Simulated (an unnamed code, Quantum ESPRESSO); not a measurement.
Consider KTaO3, space group Pm-3m.

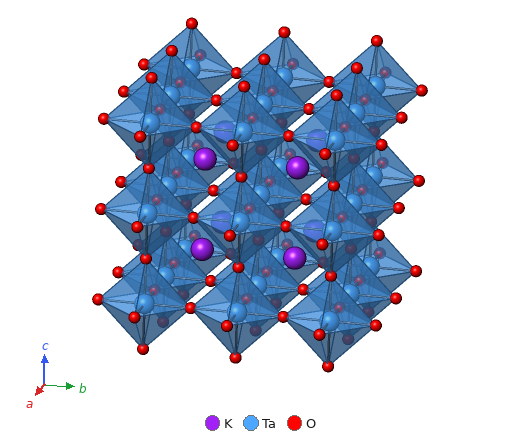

The structure (potassium purple, tantalum blue, oxygen red). 2×2×2 cells are drawn. Some periodic images of atoms are drawn too.

```yaml
crystal:
  lattice:
    - [3.93857, 0.00000, 0.00000]
    - [0.00000, 3.93857, 0.00000]
    - [0.00000, 0.00000, 3.93857]
  atoms:
    - { symbol: K, position: [0.50000, 0.50000, 0.50000] }
    - { symbol: Ta, position: [0.00000, 0.00000, 0.00000] }
    - { symbol: O, position: [0.50000, 0.00000, 0.00000] }
    - { symbol: O, position: [0.00000, 0.50000, 0.00000] }
    - { symbol: O, position: [0.00000, 0.00000, 0.50000] }
```

Method: DFT LDA, scalar-relativistic, plane waves, PAW (unnamed code). Settings: cutoff 420 eV, 6×6×6 k-mesh, fixed occupations, 2×2×2 q-mesh, PAW set soft 2.

**Question.** Give the static dielectric tensor (ions relaxed, fixed cell) at this level of theory.

Cubic symmetry reduces a second-rank tensor to one number. Polar modes add to the electronic screening, so the static value lies above ε∞ (5.43 on average), here by 163.31. The static dielectric tensor (ions relaxed, fixed cell) is isotropic, 168.7.

Static dielectric tensor (ions relaxed, fixed cell):

```
168.7   0.0   0.0
  0.0 168.7   0.0
  0.0   0.0 168.7
```

Measured cost: 74 s on 8 threads of Arm Neoverse N1, shared host (unnamed code, DFPT phonons, LDA, KTaO3, 5 atoms, k-mesh 6×6×6, cutoff 420 eV, q-mesh 2×2×2).

[Host names and launcher messages were left out of these logs when they were recorded.]

[Logs are printed without paths, hosts, clocks, repeated set-up lines and the standing remarks that a program may print on its own settings, such as how far it seeks lower states.]

[Hosts, paths, dates, database ids (printed as entryN), source tags and the programs' standing remarks are cut or masked in the printed files.]

[This study's Quantum ESPRESSO runs used version 7.5.]
